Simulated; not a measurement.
# Real and imaginary parts of ε for BN

BN in the hexagonal space group P6₃mc; a = 2.536 Å and c = 4.199 Å. The program computed the response with r²SCAN, from independent transitions between the bands, on a mesh of 12 × 12 × 6 k-points, with Gaussian lines of 0.17 eV full width.

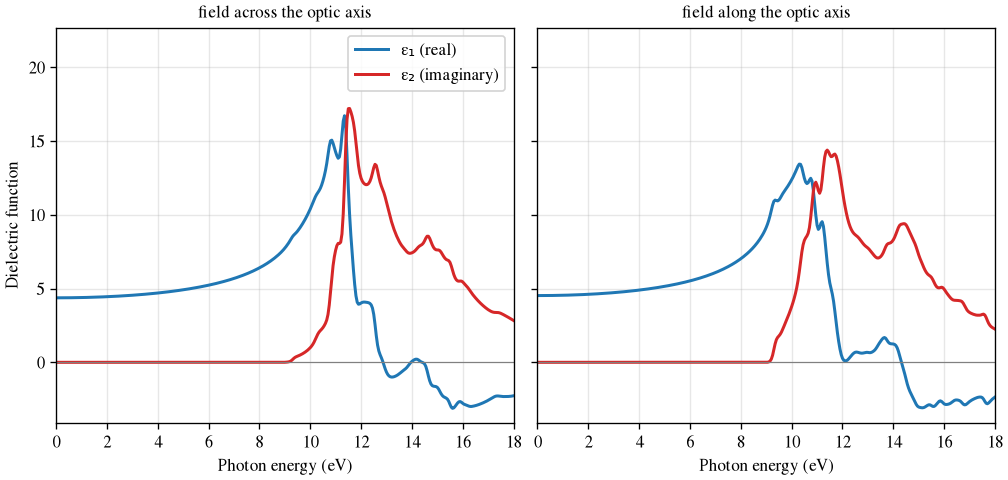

With the ions held still, the dielectric constant at zero frequency is 4.37 with the field across the optic axis; its root, 2.09, is the refractive index between the lattice vibrations and the gap. ε₂ is largest at 11.6 eV, where it reaches 17.2, with further clear peaks at 12.6 and 14.6 eV. ε₁ first turns negative at 12.9 eV. With the field along the optic axis, ε₁ starts from 4.52 (an index of 2.13). ε₂ is largest at 11.4 eV, where it reaches 14.4, with a further clear peak at 14.4 eV. ε₁ turns negative at 14.3 eV. The smallest vertical gap on the mesh is 9.07 eV.

Small bumps, above all near the onset, can be left over from the k-mesh. The attraction between electron and hole is left out; it would move strength to lower energies. Local fields are left out too. The smallest gap of all, 5.97 eV on the mesh, is indirect; the weak absorption that sets in there needs phonons and is missing here. r²SCAN as a rule gives too small gaps, so direct absorption probably starts at a higher energy in the real crystal. BN forms this wurtzite structure only under pressure.

Cost of the run (SCF and optical response, r2SCAN, BN, 4 atoms, k-mesh 10×10×5, cutoff 500 eV, dense mesh 12×12×6): 17 s of wall time on 4 threads of Intel Xeon Platinum 8488C (Sapphire Rapids), shared host.
